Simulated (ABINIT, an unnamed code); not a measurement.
# Sr2GaSbO6 (Fm-3m): G0W0 on several meshes in ABINIT

Wanted: mesh dependence and cost of G0W0 for Sr2GaSbO6 (Fm-3m).

Method: LDA and many-body steps on it, plane waves, in ABINIT 10.8.3.

## (1) Set-up

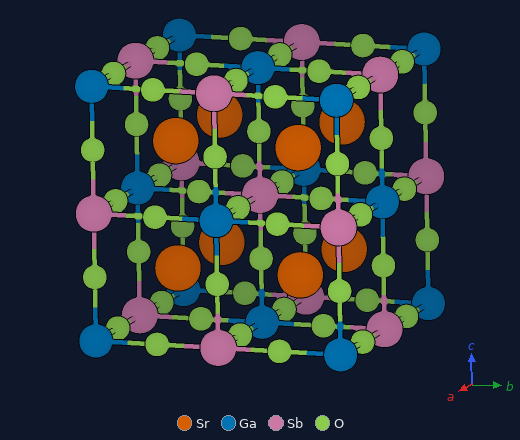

Start, viewed slightly off an axis; strontium orange, gallium blue, antimony pink, oxygen green. This picture shows the conventional cell, with its axes. Some periodic images of atoms are drawn too.

Structure file:

```cif
data_structure
_symmetry_space_group_name_H-M 'Fm-3m'
_symmetry_Int_Tables_number 225
_cell_length_a 7.9774
_cell_length_b 7.9774
_cell_length_c 7.9774
_cell_angle_alpha 90.000
_cell_angle_beta 90.000
_cell_angle_gamma 90.000
_cell_volume 507.68
loop_
_atom_site_label
_atom_site_type_symbol
_atom_site_symmetry_multiplicity
_atom_site_Wyckoff_symbol
_atom_site_fract_x
_atom_site_fract_y
_atom_site_fract_z
_atom_site_occupancy
Sr1 Sr 8 c 0.25000 0.75000 0.75000 1
Ga1 Ga 4 a 0.00000 0.00000 0.00000 1
Sb1 Sb 4 b 0.50000 0.00000 0.00000 1
O1 O 24 e 0.50000 0.24989 0.00000 1
```

The cell and positions are those that the Materials Project relaxed with its own functionals (PBE, PBE+U or r2SCAN), kept fixed. Spin-orbit coupling is left out unless a step names it.

## (2) Empty states on the mesh, 2×2×2 mesh, 280 bands

This step: ABINIT 10.8.3; DFT, LDA, plane waves, norm-conserving pseudopotentials.

The sums over transitions need many empty states on a uniform mesh; this step solves for them.

File run.abi:

```
acell 3*1.0 Angstrom
rprim 
  -0.000000000000 3.988719000000 3.988719000000
  3.988719000000 0.000000000000 3.988719000000
  3.988719000000 3.988719000000 0.000000000000
ntypat 4
znucl 38 31 51 8
natom 10
typat 1 1 2 3 4 4 4 4 4 4
xred 
  0.250000000000 0.250000000000 0.250000000000
  0.750000000000 0.750000000000 0.750000000000
  0.000000000000 0.000000000000 0.000000000000
  0.500000000000 0.500000000000 0.500000000000
  0.749888000000 0.250112000000 0.749888000000
  0.250112000000 0.250112000000 0.749888000000
  0.749888000000 0.749888000000 0.250112000000
  0.749888000000 0.250112000000 0.250112000000
  0.250112000000 0.749888000000 0.250112000000
  0.250112000000 0.749888000000 0.749888000000
pp_dirpath "pseudos"
pseudos "Sr.upf, Ga.upf, Sb.upf, O.upf"
ecut 45
ngkpt 2 2 2
nshiftk 1
shiftk 0 0 0
kptopt 1
chksymbreak 0
iscf -2
irdden 1
istwfk *1
nband 280
nbdbuf 24
tolwfr 1e-09
nstep 60
prtvol 0
indata_prefix "in"
outdata_prefix "out"
tmpdata_prefix "tmp"
```

Launch:

```console
$ OMP_NUM_THREADS=1 mpirun -n 4 abinit run.abi > log
```

Numbers of over 12 decimals in the logs are rounded to 6 here.

What it wrote:

```text
.Version 10.8.3 of ABINIT. v10.8.2 released Aug 2026.

 Symmetries : space group Fm -3 m (#225); Bravais cF (face-center cubic)
[... echo of the input left out ...]
== DATASET  1 ==================================================================
-   mpi_nproc: 4, omp_nthreads: 1 (-1 if OMP is not activated)
-    --> not optimal distribution: autoparal keyword recommended in input file <--

--- !DatasetInfo
iteration_state: {dtset: 1, }
dimensions: {natom: 10, nkpt: 3, mband: 280, nsppol: 1, nspinor: 1, nspden: 1, mpw: 12390, }
cutoff_energies: {ecut:  45.0, pawecutdg:  -1.0, }
[...]
2.90731    2.90731    2.91959    2.94550    2.94550    2.94550    2.99902    2.99905
   2.99978    3.00590    3.00599    3.00719    3.01218    3.01224    3.01243    3.01984
 prteigrs : prtvol=0 or 1, do not print more k-points.

== END DATASET(S) ==============================================================
================================================================================

 -outvars: echo values of variables after computation  --------
            nband         280
             nkpt           3
          spgroup         225
 [... the other variables as echoed above ...]

 Calculation completed.
```

Run time: 8.2 min. Hardware: 4 MPI ranks of Arm Neoverse N1, shared host; peak memory 0.6 GiB.

Numbers from this step:

```yaml
gap: 0.5595 eV
k_of_the_valence_top: 0, 0, 0
k_of_the_conduction_bottom: 0, 0, 0
least_direct_gap: 0.5595 eV
k_points_computed: 3
lowest_point_of_the_top_converged_band_above_the_valence_top: 71.4421 eV
```

On this mesh the gap is 0.559 eV.

The density comes from a self-consistent run that is not shown.

## (3) Screening, 2×2×2 mesh, 134 bands, screening to 114.3 eV

The RPA dielectric matrix is built and inverted for each q.

This step: RPA screening on LDA, plane waves, norm-conserving pseudopotentials.

Changes to run.abi since step 2:

```diff
@@ -28,10 +28,11 @@
 chksymbreak 0
-iscf -2
-irdden 1
 istwfk *1
-nband 280
-nbdbuf 24
-tolwfr 1e-09
-nstep 60
-prtvol 0
+occopt 1
+irdwfk 1
+optdriver 3
+nband 134
+ecuteps 4.2
+inclvkb 2
+awtr 1
+symchi 1
 indata_prefix "in"
```

What it wrote:

```text
.Version 10.8.3 of ABINIT. v10.8.2 released Aug 2026.

 Symmetries : space group Fm -3 m (#225); Bravais cF (face-center cubic)
[... echo of the input left out ...]
== DATASET  1 ==================================================================
-   mpi_nproc: 4, omp_nthreads: 1 (-1 if OMP is not activated)

--- !DatasetInfo
iteration_state: {dtset: 1, }
dimensions: {natom: 10, nkpt: 3, mband: 134, nsppol: 1, nspinor: 1, nspden: 1, mpw: 12390, }
cutoff_energies: {ecut:  45.0, pawecutdg:  -1.0, }
electrons: {nelect:   1.00000000E+02, charge:   0.00000000E+00, occopt:   1.00000000E+00, tsmear:   1.00000000E-02, }

 SCREENING: Calculation of the susceptibility and dielectric matrices

 Based on a program developped by R.W. Godby, V. Olevano, G. Onida, and L. Reining.
 Incorporated in ABINIT by V. Olevano, G.-M. Rignanese, and M. Torrent.
.Using double precision arithmetic ; gwpc =  8

[... cell and pseudopotentials left out ...]
--------------------------------------------------------------------------------

 ==== K-mesh for the wavefunctions ====
 Number of points in the irreducible wedge :     3
[... list of points left out ...]
 Together with 48 symmetry operations and time-reversal symmetry
 yields     8 points in the full Brillouin Zone.

 ==== Q-mesh for the screening function ====
 Number of points in the irreducible wedge :     3
[... list of points left out ...]
 Together with 48 symmetry operations and time-reversal symmetry
 yields     8 points in the full Brillouin Zone.

 setmesh: FFT mesh size selected  =    45x   45x   45
          total number of points  =        91125

 vcoul_init : cutoff-mode = AUXILIARY_FUNCTION
 q-points for optical limit:   1
     1)      0.000010    0.000020    0.000030

- screening: taking advantage of time-reversal symmetry
- Maximum band index for partially occupied states nbvw = 50
- Remaining bands to be divided among processors   nbcw = 84
- Number of bands treated by each node ~21

 Number of electrons calculated from density =  100.0000; Expected =  100.0000
 average of density, n =  0.116754
 r_s =    1.2692
 omega_plasma =   32.9604 [eV]

 calculating chi0 at frequencies [eV] :
  1    0.000000E+00    0.000000E+00
  2    0.000000E+00    3.296037E+01

--------------------------------------------------------------------------------
  q-point number  1        q = ( 0.000000, 0.000000, 0.000000) [r.l.u.]
--------------------------------------------------------------------------------
[... chi0 elements left out ...]
 For q-point:  0.000010 0.000020 0.000030
  dielectric constant =   9.4045
  dielectric constant without local fields =  10.0331

  Average fulfillment of the sum rule on Im[epsilon] for q-point    1 :     35.64  [%]
[... wings left out ...]
  q-point number  2        q = ( 0.500000, 0.000000, 0.000000) [r.l.u.]
--------------------------------------------------------------------------------
[... chi0 elements left out ...]
  Average fulfillment of the sum rule on Im[epsilon] for q-point    2 :     41.30  [%]

 [... 1 further q-points ...]
```

Run time: 3.1 min. Hardware: 4 MPI ranks; peak memory 2.4 GiB.

Numbers from this step:

```
ε∞ with local fields, on this mesh, along the program's q direction : 9.405
the same without local fields                                       : 10.03
plasma frequency                                                    : 32.96 eV
plane waves in the screening matrix                                 : 339
```

Local fields lower ε∞ by 6 %. On a Γ-centred mesh this coarse the value itself is usually too large, while a short band sum pulls it down.

## (4) 2×2×2

The self-energy is evaluated for the states that the input lists, and the levels follow from it, in one-shot runs by the linearised quasiparticle equation.

This step: G0W0 on LDA, plane waves, norm-conserving pseudopotentials.

Changes to run.abi since step 3:

```diff
@@ -31,8 +31,15 @@
 irdwfk 1
-optdriver 3
+optdriver 4
 nband 134
+gwcalctyp 0
+ecutsigx 45
+symsigma 1
+nkptgw 1
+kptgw 
+  0.0000000000 0.0000000000 0.0000000000
+bdgw 
+  48 53
 ecuteps 4.2
-inclvkb 2
-awtr 1
-symchi 1
+irdscr 1
+ppmodel 1
 indata_prefix "in"
```

What it wrote:

```text
.Version 10.8.3 of ABINIT. v10.8.2 released Aug 2026.

 Symmetries : space group Fm -3 m (#225); Bravais cF (face-center cubic)
[... echo of the input left out ...]
== DATASET  1 ==================================================================
-   mpi_nproc: 4, omp_nthreads: 1 (-1 if OMP is not activated)

--- !DatasetInfo
iteration_state: {dtset: 1, }
dimensions: {natom: 10, nkpt: 3, mband: 134, nsppol: 1, nspinor: 1, nspden: 1, mpw: 12390, }
cutoff_energies: {ecut:  45.0, pawecutdg:  -1.0, }
electrons: {nelect:   1.00000000E+02, charge:   0.00000000E+00, occopt:   1.00000000E+00, tsmear:   1.00000000E-02, }

 SIGMA: Calculation of the GW corrections

 Based on a program developped by R.W. Godby, V. Olevano, G. Onida, and L. Reining.
 Incorporated in ABINIT by V. Olevano, G.-M. Rignanese, and M. Torrent.
.Using double precision arithmetic ; gwpc =  8

[... cell and pseudopotentials left out ...]
--------------------------------------------------------------------------------

 ==== K-mesh for the wavefunctions ====
 Number of points in the irreducible wedge :     3
[... list of points left out ...]
 Together with 48 symmetry operations and time-reversal symmetry
 yields     8 points in the full Brillouin Zone.

 ==== Q-mesh for screening function ====
 Number of points in the irreducible wedge :     3
[... list of points left out ...]
 Together with 48 symmetry operations and time-reversal symmetry
 yields     8 points in the full Brillouin Zone.

 vcoul_init : cutoff-mode = AUXILIARY_FUNCTION
 q-points for optical limit:   1
     1)      0.000010    0.000020    0.000030
 setmesh: FFT mesh size selected  =    72x   72x   72
          total number of points  =       373248

 Number of electrons calculated from density =  100.0000; Expected =  100.0000
 average of density, n =  0.116754
 r_s =    1.2692
 omega_plasma =   32.9604 [eV]

 === KS Band Gaps ===
  >>>> For spin  1
   Minimum direct gap =   0.5593 [eV], located at k-point      :   0.0000  0.0000  0.0000
   Fundamental gap    =   0.5593 [eV], Top of valence bands at :   0.0000  0.0000  0.0000
                                       Bottom of conduction at :   0.0000  0.0000  0.0000
 SIGMA fundamental parameters:
 PLASMON POLE MODEL  1
 number of plane-waves for SigmaX                12339
 number of plane-waves for SigmaC and W            339
 number of plane-waves for wavefunctions         12339
 number of bands                                   134
 number of independent spin polarizations            1
 number of spinorial components                      1
 number of k-points in IBZ                           3
 number of q-points in IBZ                           3
 number of symmetry operations                      48
 number of k-points in BZ                            8
 number of q-points in BZ                            8
 number of frequencies for dSigma/dE                 9
 frequency step for dSigma/dE [eV]                0.25
 number of omega for Sigma on real axis              0
 max omega for Sigma on real axis  [eV]           0.00
 zcut for avoiding poles [eV]                     0.10

 EPSILON^-1 parameters (SCR file):
 dimension of the eps^-1 matrix on file            339
 dimension of the eps^-1 matrix used               339
 number of plane-waves for wavefunctions         12339
 number of bands                                   134
 number of q-points in IBZ                           3
 number of frequencies                               2
 number of real frequencies                          1
 number of imag frequencies                          1

 matrix elements of self-energy operator (all in [eV])

 Perturbative Calculation

--- !SelfEnergy_ee
iteration_state: {dtset: 1, }
kpoint     : [   0.000,    0.000,    0.000, ]
spin       : 1
KS_gap     :    0.559
QP_gap     :    2.428
Delta_QP_KS:    1.869
data: !SigmaeeData |
     Band     E0 <VxcDFT>   SigX SigC(E0)      Z dSigC/dE  Sig(E)    E-E0       E
       48   6.461 -19.941 -25.149   5.328   0.783  -0.277 -19.847   0.094   6.554
       49   6.461 -19.941 -25.149   5.328   0.783  -0.277 -19.847   0.094   6.554
       50   6.461 -19.941 -25.149   5.328   0.783  -0.277 -19.847   0.094   6.554
       51   7.020 -17.718 -12.803  -2.557   0.832  -0.201 -15.755   1.963   8.982
       52  11.720 -10.800  -5.228  -3.570   0.859  -0.164  -9.081   1.719  13.440
       53  11.720 -10.800  -5.228  -3.570   0.859  -0.164  -9.081   1.719  13.440

== END DATASET(S) ==============================================================
================================================================================

 -outvars: echo values of variables after computation  --------
           etotal      0.0000000000E+00
            nband         134
             nkpt           3
          spgroup         225
 [... the other variables as echoed above ...]

 Calculation completed.
```

The job ended after 25 s (4 MPI ranks; peak memory 2.2 GiB).

Numbers from this step:

```yaml
g0w0_gap_on_the_points_computed: 2.428 eV
starting_gap_on_the_mesh: 0.5595 eV
k_of_the_valence_top: 0, 0, 0
k_of_the_conduction_bottom: 0, 0, 0
z_at_the_valence_top: 0.783
z_at_the_conduction_bottom: 0.832
least_direct_g0w0_gap_on_the_computed_points: 2.428 eV
```

The gap on the mesh goes from 0.56 eV to 2.43 eV, a correction of +1.87 eV.

## (5) Empty states on the mesh, 4×4×4 mesh, 146 bands

This step: DFT, LDA, plane waves, norm-conserving pseudopotentials.

Changes to run.abi since step 4:

```diff
@@ -23,3 +23,3 @@
 ecut 45
-ngkpt 2 2 2
+ngkpt 4 4 4
 nshiftk 1
@@ -28,18 +28,10 @@
 chksymbreak 0
+iscf -2
+irdden 1
 istwfk *1
-occopt 1
-irdwfk 1
-optdriver 4
-nband 134
-gwcalctyp 0
-ecutsigx 45
-symsigma 1
-nkptgw 1
-kptgw 
-  0.0000000000 0.0000000000 0.0000000000
-bdgw 
-  48 53
-ecuteps 4.2
-irdscr 1
-ppmodel 1
+nband 146
+nbdbuf 12
+tolwfr 1e-09
+nstep 60
+prtvol 0
 indata_prefix "in"
```

What it wrote:

```text
.Version 10.8.3 of ABINIT. v10.8.2 released Aug 2026.

 Symmetries : space group Fm -3 m (#225); Bravais cF (face-center cubic)
[... echo of the input left out ...]
== DATASET  1 ==================================================================
-   mpi_nproc: 4, omp_nthreads: 1 (-1 if OMP is not activated)

--- !DatasetInfo
iteration_state: {dtset: 1, }
dimensions: {natom: 10, nkpt: 8, mband: 146, nsppol: 1, nspinor: 1, nspden: 1, mpw: 12392, }
cutoff_energies: {ecut:  45.0, pawecutdg:  -1.0, }
[...]
1.58309    1.58309    1.62631    1.64736    1.65953    1.65953    1.65953    1.71317
   1.71317    1.71317    1.72913    1.76704    1.76712    1.79287    1.79314    1.79472
   1.80084    1.80406
 prteigrs : prtvol=0 or 1, do not print more k-points.

== END DATASET(S) ==============================================================
================================================================================

 -outvars: echo values of variables after computation  --------
            nband         146
             nkpt           8
          spgroup         225
 [... the other variables as echoed above ...]

 Calculation completed.
```

The job ended after 7.7 min (4 MPI ranks; peak memory 0.71 GiB).

This step gave:

```yaml
gap: 0.5595 eV
k_of_the_valence_top: 0, 0, 0
k_of_the_conduction_bottom: 0, 0, 0
least_direct_gap: 0.5595 eV
k_points_computed: 8
lowest_point_of_the_top_converged_band_above_the_valence_top: 35.97 eV
```

On this mesh the gap is 0.559 eV.

## (6) Screening, 4×4×4 mesh, 134 bands, screening to 114.3 eV

This step: RPA screening on LDA, plane waves, norm-conserving pseudopotentials.

Changes to run.abi since step 5:

```diff
@@ -28,10 +28,11 @@
 chksymbreak 0
-iscf -2
-irdden 1
 istwfk *1
-nband 146
-nbdbuf 12
-tolwfr 1e-09
-nstep 60
-prtvol 0
+occopt 1
+irdwfk 1
+optdriver 3
+nband 134
+ecuteps 4.2
+inclvkb 2
+awtr 1
+symchi 1
 indata_prefix "in"
```

What it wrote:

```text
.Version 10.8.3 of ABINIT. v10.8.2 released Aug 2026.

 Symmetries : space group Fm -3 m (#225); Bravais cF (face-center cubic)
[... echo of the input left out ...]
== DATASET  1 ==================================================================
-   mpi_nproc: 4, omp_nthreads: 1 (-1 if OMP is not activated)

--- !DatasetInfo
iteration_state: {dtset: 1, }
dimensions: {natom: 10, nkpt: 8, mband: 134, nsppol: 1, nspinor: 1, nspden: 1, mpw: 12392, }
cutoff_energies: {ecut:  45.0, pawecutdg:  -1.0, }
electrons: {nelect:   1.00000000E+02, charge:   0.00000000E+00, occopt:   1.00000000E+00, tsmear:   1.00000000E-02, }

 SCREENING: Calculation of the susceptibility and dielectric matrices

 Based on a program developped by R.W. Godby, V. Olevano, G. Onida, and L. Reining.
 Incorporated in ABINIT by V. Olevano, G.-M. Rignanese, and M. Torrent.
.Using double precision arithmetic ; gwpc =  8

[... cell and pseudopotentials left out ...]
--------------------------------------------------------------------------------

 ==== K-mesh for the wavefunctions ====
 Number of points in the irreducible wedge :     8
[... list of points left out ...]
 Together with 48 symmetry operations and time-reversal symmetry
 yields    64 points in the full Brillouin Zone.

 ==== Q-mesh for the screening function ====
 Number of points in the irreducible wedge :     8
[... list of points left out ...]
 Together with 48 symmetry operations and time-reversal symmetry
 yields    64 points in the full Brillouin Zone.

 setmesh: FFT mesh size selected  =    45x   45x   45
          total number of points  =        91125

 vcoul_init : cutoff-mode = AUXILIARY_FUNCTION
 q-points for optical limit:   1
     1)      0.000010    0.000020    0.000030

- screening: taking advantage of time-reversal symmetry
- Maximum band index for partially occupied states nbvw = 50
- Remaining bands to be divided among processors   nbcw = 84
- Number of bands treated by each node ~21

 Number of electrons calculated from density =  100.0000; Expected =  100.0000
 average of density, n =  0.116754
 r_s =    1.2692
 omega_plasma =   32.9604 [eV]

 calculating chi0 at frequencies [eV] :
  1    0.000000E+00    0.000000E+00
  2    0.000000E+00    3.296037E+01

--------------------------------------------------------------------------------
  q-point number  1        q = ( 0.000000, 0.000000, 0.000000) [r.l.u.]
--------------------------------------------------------------------------------
[... chi0 elements left out ...]
 For q-point:  0.000010 0.000020 0.000030
  dielectric constant =   4.8946
  dielectric constant without local fields =   5.2153

  Average fulfillment of the sum rule on Im[epsilon] for q-point    1 :     35.66  [%]
[... wings left out ...]
  q-point number  2        q = ( 0.250000, 0.000000, 0.000000) [r.l.u.]
--------------------------------------------------------------------------------
[... chi0 elements left out ...]
  Average fulfillment of the sum rule on Im[epsilon] for q-point    2 :     45.74  [%]

 [... 6 further q-points ...]
```

The job ended after 20 min (4 MPI ranks; peak memory 4.7 GiB).

This step gave:

| Item | Value |
| --- | --- |
| ε∞ with local fields, on this mesh, along the program's q direction | 4.895 |
| the same without local fields | 5.215 |
| plasma frequency | 32.96 eV |
| plane waves in the screening matrix | 339 |

[end of part 1 of 2]

[Paths, hosts, dates, memory and timing lines, banners, echoed tables and standing remarks are left out of the program output.]

[Logs are printed without paths, hosts, clocks, repeated set-up lines and the standing remarks that a program may print on its own settings, such as how far it seeks lower states.]

[Runs of the session that timed out or met a known fault of the program may be left out.]

[Hosts, paths, dates, database ids (printed as entryN), source tags and the programs' standing remarks are cut or masked in the printed files.]

[G0W0 gaps are taken among the corrected bands and points alone; a level outside them can change the order at an edge.]

[Where the unnamed code stands beside ABINIT at settings called matched, ABINIT's density can come from a denser mesh and the files from another edition; pairs whose starting gaps differed by over 0.03 eV were left out, so agreement reads better than it is.]
